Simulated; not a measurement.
# SbH+ (quartet): one geometry, many settings at distance Sb1–H2 = 3.421 Å

Aim: run SbH+ (quartet) at one geometry under a spread of methods and options, and see what each costs and gives.

The runs use an electronic-structure code, Gaussian basis; the settings change from run to run.

17 further runs of the same task are left out: 15 that didn't finish, 2 set aside as unsound or not needed. Runs told in other sessions of the task aren't counted.

## 1. The system

The geometry derives from a PBE0/def2-TZVP stationary point (not a proven minimum). One bond is set to the value named and the two fragments are kept rigid. No spin-orbit coupling is included. Elements past krypton take def2 core potentials.

2 atoms, charge 1, spin multiplicity 4.

Atoms are counted from 1 here; the program's logs count them from 0.

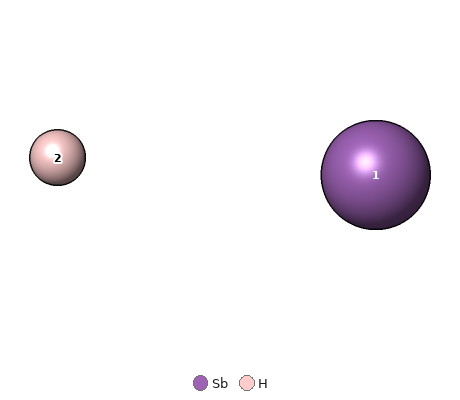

The geometry (antimony purple, hydrogen pink); atoms are numbered from 1 in the order of the file.

Coordinates:

```xyz
2
HSb
Sb    0.0000    0.0000    0.0000
H     0.0000    0.0000    3.4210
```

## 2. CCSD(T) on ROHF/def2-SVP

File in.yaml:

```yaml
crystal:
  periodic: [false, false, false]
  atoms:
    - {symbol: Sb, position_ang: [0.000000, 0.000000, 0.000000]}
    - {symbol: H, position_ang: [0.000000, 0.000000, 3.421000]}
basis:
  gaussian: {orbitals: def2-SVP}
total_charge: 1
magnetization: {spin_polarized: false, initial_magnetization: 3}
hamiltonian: {pseudopotentials: {relativity: none}}
correlation: {method: ccsd_t, electrons: outside_noble_gas}
```

Started as:

```console
> dft run in.yaml --threads 1 --pin off --events-out ev --progress --plain --max-ram 2393MiB
```

Standard output, shortened:

```text
Functional definition: HF
  name "HF"
  cite "Fock, Z. Phys. 61, 126 (1930) doi:10.1007/BF01340294"
  parent pbe
[...]
388 factors; integrals over basis functions are off by at most 1.9e-4 eV
[...]
mean field -6515.89650255 eV, -239.4547798355 hartree, gradient 1.2e-6 eV, S^2 3.750000; 10 other end points of the search recorded, 0 dependent functions left out
[...]
determinant -6515.89650255 eV, -239.4547798355 hartree, with singles and doubles -6517.33941888 eV, -239.5078060325 hartree
determinant -6515.78210727 eV, -239.4505758864 hartree, with singles and doubles -6517.22371223 eV, -239.5035538917 hartree
determinant -6515.89650255 eV, -239.4547798355 hartree, with singles and doubles -6517.33934661 eV, -239.5078033766 hartree
determinant -6515.78210727 eV, -239.4505758864 hartree, with singles and doubles -6517.22356841 eV, -239.5035486063 hartree
9 core orbitals not correlated: weight in the atoms' cores, before any rotation towards them, 1.000 or more for the frozen orbitals, at most 0.000 for the correlated occupied ones
reference -6515.89650255 eV, -239.4547798355 hartree; 4, 1 occupied and 18, 21 virtual orbitals, 388 factors
second order -1.00206087 eV of doubles, -0.05261522 eV of singles
cycle   1  -1.44284415 eV  change   -9.7e-8 eV  update   3.5e-6
perturbative correction -0.01585161 eV, -0.0005825357 hartree
Total energy: -6517.35519831 eV, -239.5083859159 hartree
```

Run time: 1.1 s. Hardware: 1 thread of Arm Neoverse V2, shared host.

From the report: correlation -1.4587 eV; T1 0.017; largest double amplitude 0.09.

## 3. CCSDT on ROHF/def2-TZVPP

File in.yaml:

```yaml
crystal:
  periodic: [false, false, false]
  atoms:
    - {symbol: Sb, position_ang: [0.000000, 0.000000, 0.000000]}
    - {symbol: H, position_ang: [0.000000, 0.000000, 3.421000]}
basis:
  gaussian: {orbitals: def2-TZVPP}
total_charge: 1
magnetization: {spin_polarized: false, initial_magnetization: 3}
correlation: {method: ccsdt, electrons: outside_noble_gas}
output: {forces: true}
```

The command is unchanged.

Standard output, shortened:

```text
Functional definition: HF
  name "HF"
  cite "Fock, Z. Phys. 61, 126 (1930) doi:10.1007/BF01340294"
  parent pbe
[...]
901 factors; integrals over basis functions are off by at most 1.3e-7 eV
[...]
mean field -6516.04039642 eV, -239.4600678375 hartree, gradient 2.8e-6 eV, S^2 3.750000; 8 other end points of the search recorded, 0 dependent functions left out
[...]
determinant -6516.04039642 eV, -239.4600678375 hartree, with singles and doubles -6517.75991403 eV, -239.5232589443 hartree
determinant -6515.91533939 eV, -239.4554720764 hartree, with singles and doubles -6517.63404936 eV, -239.5186335029 hartree
determinant -6516.04039642 eV, -239.4600678375 hartree, with singles and doubles -6517.74489521 eV, -239.5227070128 hartree
determinant -6515.91533939 eV, -239.4554720764 hartree, with singles and doubles -6517.61834589 eV, -239.5180564111 hartree
9 core orbitals not correlated: weight in the atoms' cores, before any rotation towards them, 1.000 or more for the frozen orbitals, at most 0.000 for the correlated occupied ones
reference -6516.04039642 eV, -239.4600678375 hartree; 4, 1 occupied and 51, 54 virtual orbitals, 901 factors
second order -1.29412780 eV of doubles, -0.05608974 eV of singles
cycle   1  -1.61035668 eV  change   -2.6e-1 eV  update   4.6e-2
[...]
cycle  18  -1.75694810 eV  change   -3.3e-9 eV  update   2.9e-8
[...]
Total energy: -6517.79734452 eV, -239.5246344892 hartree
Atom 0 at     0.000000     0.000000     0.000000 Å, force     0.000000    -0.000000     0.169812 eV/Å
Atom 1 at     0.000000     0.000000     3.421000 Å, force     0.000000     0.000000    -0.169812 eV/Å
Dipole moment:     0.000000     0.000000     0.046252 e Å
```

Wall time 81 s (1 thread of Arm Neoverse V2, shared host); peak memory 0.8 GiB.

From the report: correlation -1.7569 eV; T1 0.017; largest double amplitude 0.09.

## 4. CISD/def2-TZVPP

in.yaml, as its differences from that of step 3:

```diff
@@ -9,3 +9,4 @@
 magnetization: {spin_polarized: false, initial_magnetization: 3}
-correlation: {method: ccsdt, electrons: outside_noble_gas}
+correlation: {active_space: {ras: {orbitals: [6, 3, 51], electrons: 15, max_holes: 2, max_particles: 2}, fixed_orbitals: true}}
+accuracy: high
 output: {forces: true}
```

Launched as before.

Standard output, shortened:

```text
Functional definition: HF
  name "HF"
  cite "Fock, Z. Phys. 61, 126 (1930) doi:10.1007/BF01340294"
  parent pbe
[...]
998 factors; integrals over basis functions are off by at most 2.4e-9 eV
[...]
mean field -6516.04039642 eV, -239.4600678376 hartree, gradient 1.6e-8 eV, S^2 3.750000; 8 other end points of the search recorded, 0 dependent functions left out
reference -6516.04039642 eV, -239.4600678376 hartree; 13, 10 occupied and 51, 54 virtual orbitals, 998 factors
state -6522.94937858 eV, -239.7139682490 hartree
[...]
Total energy: -6522.94937858 eV, -239.7139682490 hartree
Atom 0 at     0.000000     0.000000     0.000000 Å, force     0.000000     0.000000     0.164824 eV/Å
Atom 1 at     0.000000     0.000000     3.421000 Å, force    -0.000000    -0.000000    -0.164824 eV/Å
Dipole moment:    -0.000000     0.000000     0.043027 e Å
```

Run time: 80 s. Hardware: 1 thread of Arm Neoverse V2, shared host; peak memory 0.56 GiB.

From the report: 308,061 determinants.

## 5. MRCISD+Q(3,7)/def2-mTZVP

File in.yaml:

```yaml
crystal:
  periodic: [false, false, false]
  atoms:
    - {symbol: Sb, position_ang: [0.000000, 0.000000, 0.000000]}
    - {symbol: H, position_ang: [0.000000, 0.000000, 3.421000]}
basis:
  gaussian: {orbitals: def2-mTZVP}
total_charge: 1
magnetization: {spin_polarized: false, initial_magnetization: 3}
correlation: {method: fic_mrcisd_q, electrons: outside_noble_gas, active_space: {window: {electrons: 3, orbitals: 7}, states: [{multiplicity: 4, weights: [1, 0.5, 1, 0.5]}]}}
scf: {lower_state_search: full}
```

Same command.

Standard output, shortened:

```text
Functional definition: HF
  name "HF"
  cite "Fock, Z. Phys. 61, 126 (1930) doi:10.1007/BF01340294"
  parent pbe
[...]
759 factors; integrals over basis functions are off by at most 1.9e-7 eV
[...]
mean field -6516.01393908 eV, -239.4590955482 hartree, gradient 5.2e-6 eV, S^2 3.750000; 13 other end points of the search recorded, 0 dependent functions left out
reference -6516.01393908 eV, -239.4590955482 hartree; 13, 10 occupied and 26, 29 virtual orbitals, 759 factors
state -6516.02712329 eV, -239.4595800591 hartree
state -6515.93919760 eV, -239.4563488495 hartree
state -6515.93919760 eV, -239.4563488495 hartree
state -6510.94357261 eV, -239.2727630172 hartree
contracted CI cycle   1: correlation 0.00000000 eV, 0.0000000000 hartree, residual 7.64e0 eV
contracted CI cycle   2: correlation -1.44231792 eV, -0.0530042060 hartree, residual 1.51e0 eV
[...]
contracted CI cycle  12: correlation -1.89317052 eV, -0.0695727335 hartree, residual 6.65e-4 eV
contracted CI cycle  13: correlation -1.89317054 eV, -0.0695727343 hartree, residual 4.68e-4 eV
contracted CI cycle  14: correlation -1.89317055 eV, -0.0695727346 hartree, residual 3.60e-4 eV
contracted CI cycle  15: correlation -1.89317056 eV, -0.0695727348 hartree, residual 2.32e-4 eV
contracted CI cycle  16: correlation -1.89317056 eV, -0.0695727348 hartree, residual 9.93e-5 eV
contracted CI cycle  17: correlation -1.89317056 eV, -0.0695727348 hartree, residual 4.19e-5 eV
contracted CI cycle  18: correlation -1.89317056 eV, -0.0695727349 hartree, residual 1.33e-5 eV
state -6510.94357261 eV, -239.2727630172 hartree; corrected -6513.24938960 eV, -239.3575002287 hartree
an earlier search ended where averaged states of different weights were degenerate, so these states were given the mean of their weights and the orbitals were optimised with it
Total energy: -6516.83151435 eV, -239.4891408854 hartree
```

It took 4 s on 1 thread of Arm Neoverse V2, shared host.

From the report: 12 determinants; active occupations (of the averaged states) 0.83, 0.75, 0.75, 0.66, 0.00, 0.00, 0.00.

## 6. CCSD(T) on ROHF/def2-TZVPP

File in.yaml:

```yaml
crystal:
  periodic: [false, false, false]
  atoms:
    - {symbol: Sb, position_ang: [0.000000, 0.000000, 0.000000]}
    - {symbol: H, position_ang: [0.000000, 0.000000, 3.421000]}
basis:
  gaussian: {orbitals: def2-TZVPP}
total_charge: 1
magnetization: {spin_polarized: false, initial_magnetization: 3}
correlation: {method: ccsd_t, electrons: outside_noble_gas}
scf: {lower_state_search: off}
```

The command is unchanged.

Standard output, shortened:

```text
Functional definition: HF
  name "HF"
  cite "Fock, Z. Phys. 61, 126 (1930) doi:10.1007/BF01340294"
  parent pbe
[...]
532 factors; integrals over basis functions are off by at most 8.2e-4 eV
[...]
mean field -6516.04038689 eV, -239.4600674875 hartree, gradient 2.8e-6 eV, S^2 3.750000; 0 other end points of the search recorded, 0 dependent functions left out
9 core orbitals not correlated: weight in the atoms' cores, before any rotation towards them, 1.000 or more for the frozen orbitals, at most 0.000 for the correlated occupied ones
reference -6516.04038689 eV, -239.4600674875 hartree; 4, 1 occupied and 51, 54 virtual orbitals, 532 factors
second order -1.29412841 eV of doubles, -0.05608993 eV of singles
cycle   1  -1.61035887 eV  change   -2.6e-1 eV  update   4.2e-2
[...]
cycle  11  -1.70450204 eV  change    3.3e-8 eV  update   3.4e-6
perturbative correction -0.04128183 eV, -0.0015170792 hartree
Total energy: -6517.78617076 eV, -239.5242238612 hartree
Checks for a lower state left out: stability, starts, cluster_reference, orbital_swaps, neighbouring_geometries, increment
```

It took 0.96 s on 1 thread of Arm Neoverse V2, shared host.

From the report: correlation -1.7458 eV; T1 0.017; largest double amplitude 0.09.

## 7. CCSD(T) on ROHF/def2-TZVPP

in.yaml, as its differences from that of step 6:

```diff
@@ -10,2 +10,3 @@
 correlation: {method: ccsd_t, electrons: outside_noble_gas}
-scf: {lower_state_search: off}
+accuracy: high
+output: {forces: true}
```

The command is unchanged.

Standard output, shortened:

```text
Functional definition: HF
  name "HF"
  cite "Fock, Z. Phys. 61, 126 (1930) doi:10.1007/BF01340294"
  parent pbe
[...]
998 factors; integrals over basis functions are off by at most 2.4e-9 eV
[...]
mean field -6516.04039642 eV, -239.4600678376 hartree, gradient 1.6e-8 eV, S^2 3.750000; 8 other end points of the search recorded, 0 dependent functions left out
[...]
determinant -6516.04039642 eV, -239.4600678376 hartree, with singles and doubles -6517.75991407 eV, -239.5232589456 hartree
determinant -6515.91533939 eV, -239.4554720765 hartree, with singles and doubles -6517.63404932 eV, -239.5186335015 hartree
determinant -6516.04039642 eV, -239.4600678376 hartree, with singles and doubles -6517.74489521 eV, -239.5227070127 hartree
determinant -6515.91533939 eV, -239.4554720765 hartree, with singles and doubles -6517.61834590 eV, -239.5180564115 hartree
[...]
9 core orbitals not correlated: weight in the atoms' cores, before any rotation towards them, 1.000 or more for the frozen orbitals, at most 0.000 for the correlated occupied ones
reference -6516.04039642 eV, -239.4600678376 hartree; 4, 1 occupied and 51, 54 virtual orbitals, 998 factors
second order -1.29412780 eV of doubles, -0.05608974 eV of singles
cycle   1  -1.70449913 eV  change   -3.4e-7 eV  update   1.2e-6
[...]
cycle  13  -1.70449909 eV  change  -2.6e-10 eV  update  4.8e-10
perturbative correction -0.04128169 eV, -0.0015170740 hartree
[...]
Total energy: -6517.78617720 eV, -239.5242240979 hartree
Atom 0 at     0.000000     0.000000     0.000000 Å, force    -0.000000     0.000000     0.169300 eV/Å
Atom 1 at     0.000000     0.000000     3.421000 Å, force     0.000000    -0.000000    -0.169300 eV/Å
Dipole moment:    -0.000000     0.000000     0.046036 e Å
```

Run time: 15 s. Hardware: 1 thread of Arm Neoverse V2, shared host; peak memory 0.39 GiB.

From the report: correlation -1.7458 eV; T1 0.017; largest double amplitude 0.09.

## 8. All runs side by side

Where basis and cores are those of an earlier FCI/def2-TZVPP run (-6517.7975 eV), and the records show the same count of frozen orbitals and kind of state, the miss against it is given; a blank cell means that this couldn't be shown.

| level | correlated | functions | energy (eV) | from FCI (meV) | time |
| --- | --- | --- | --- | --- | --- |
| CCSD(T) on ROHF/def2-SVP | outside noble gas | 31 | -6517.3552 |  | 1.1 s |
| CCSDT on ROHF/def2-TZVPP | outside noble gas | 64 | -6517.7973 | 0.1 | 81 s |
| CISD/def2-TZVPP | valence | 64 | -6522.9494 |  | 80 s |
| MRCISD+Q(3,7)/def2-mTZVP (mean of several states) | outside noble gas | 39 | -6516.8315 |  | 4 s |
| CCSD(T) on ROHF/def2-TZVPP | outside noble gas | 64 | -6517.7862 | 11.3 | 0.96 s |
| CCSD(T) on ROHF/def2-TZVPP | outside noble gas | 64 | -6517.7862 | 11.3 | 15 s |

## 9. What came out

```
quantity                               value
    runs                                   6
quickest  CCSD(T) on ROHF/def2-TZVPP, 0.96 s
 slowest      CCSDT on ROHF/def2-TZVPP, 81 s
```

In words: Total energies in different bases, with other cores or another treatment of relativity can't be set against each other. CCSDT on ROHF/def2-TZVPP took 84 times as long as CCSD(T) on ROHF/def2-TZVPP; the jobs differ in more than the method. Among the correlated runs with a miss given, it spans +0 to +11 meV.
